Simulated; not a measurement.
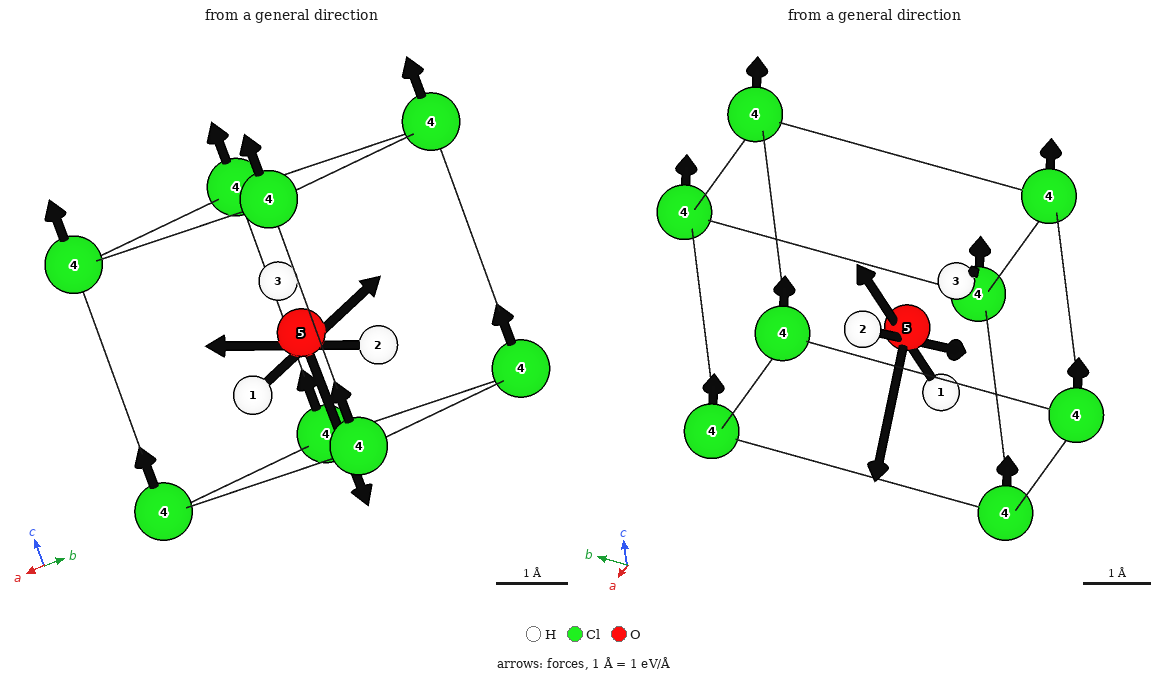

We look at a spheres-only model of the crystal from two general directions. The lines enclose the simulation cell; boundary atoms appear with their images. The arrows are the computed forces on the atoms.

System: H3ClO. Theory: DFT PBEsol, scalar-relativistic, plane waves, PAW. Numerical settings: wavefunction cutoff 420 eV, the zone sampled with 6×6×6 points, Gaussian smearing of 0.05 eV, no spin polarisation.

**Is the structure at rest?**

No. The atoms still feel forces of up to about 2.4 eV/Å, far above a usual threshold of 0.01 to 0.03 eV/Å.

The structure comes from a structure listed in the Materials Project. The cell was then strained or its atoms displaced on purpose. It went into a calculation with the program.

Cost: the PBEsol single point behind this (5 atoms in its input) took 5.7 s on one thread (processor not recorded). The program was a development build.
